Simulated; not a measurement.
System: wurtzite AlN, space group P6_3mc (No. 186), 4 atoms in the cell, in a cell relaxed beforehand; a = 3.114 Å, c = 4.983 Å (hexagonal axes). Here all lengths are changed by ±0.5 %, and the atoms are carried along without relaxing. Method: PBEsol, built-in PAW set, no spin polarisation, no spin-orbit coupling, 8×8×6 k mesh, 420 eV cutoff.

Unstrained, the conduction levels that are followed lie 4.09 eV (Γ), 4.82 eV (valley) and 4.89 eV (K) above the valence top at Γ.

Q: How will the band edges respond?

A: For each 1 % of strain: −257 meV at Γ, −85 meV at valley and −10 meV at K. Over dlnV = 3 % that gives deformation potentials of −8.6 eV at Γ, −2.8 eV at valley and −0.3 eV at K, against the valence top.

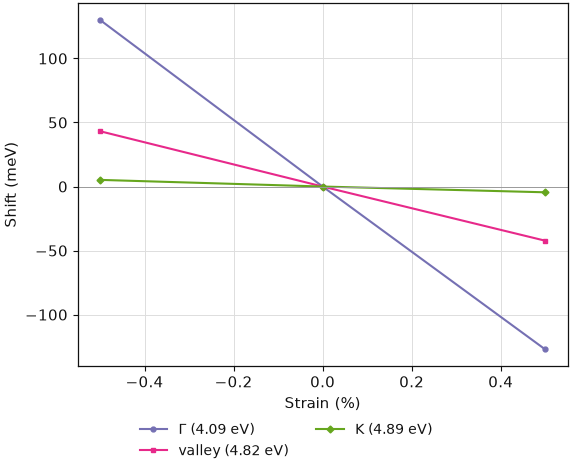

Shifts of the lowest conduction level at the points named, against the centre of the valence top at Γ (unstrained energies in the legend).

The PAW data sets were made with another functional. LDA, GGA and most meta-GGA functionals understate gaps.

Time and hardware: 3 timed runs behind this (inputs of 4 atoms) needed 1.6 to 3.3 s of wall time each, on 2 threads of Arm Neoverse V1. Launch command: `dft run input.yaml --threads 2 --pin off --max-ram 6144MiB --backend cpu --events-out ev --progress --plain --runs-dir out`. The hosts were shared, and the program was a development build.
